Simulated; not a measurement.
# Thermal expansion of Au

Gold (Au) in the cubic space group Fm3̄m, with a = 4.083 Å. Computed with PBEsol phonons from the program in the quasi-harmonic approximation.

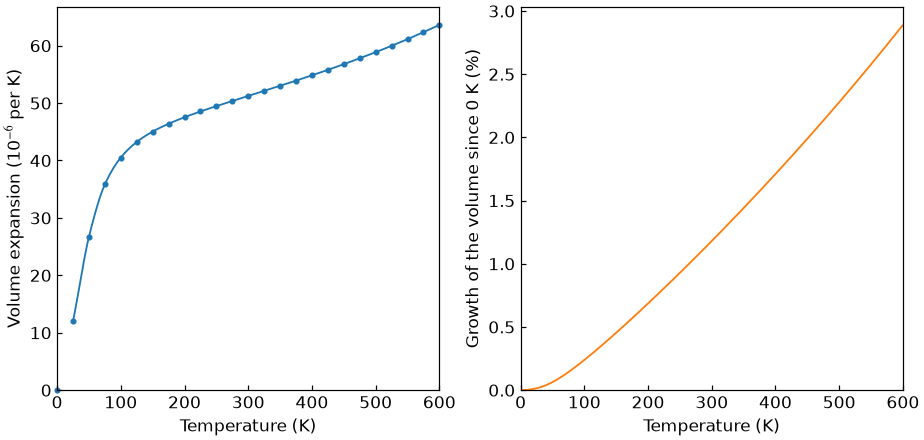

At 300 K the volume grows by 51.2 × 10⁻⁶ per kelvin, which is 17.1 × 10⁻⁶ for a length. From 0 to 600 K the volume grows by 2.89 % in all. These are quasi-harmonic values: phonons at several volumes, no other anharmonic effects.

Run time: 3 min on 4 threads of Intel Xeon Platinum 8259CL at 2.50GHz (Skylake/Cascade Lake), shared host (DFPT phonons, PBEsol, Au, 1 atom, k-mesh 20×20×20, cutoff 420 eV, q-mesh 4×4×4).
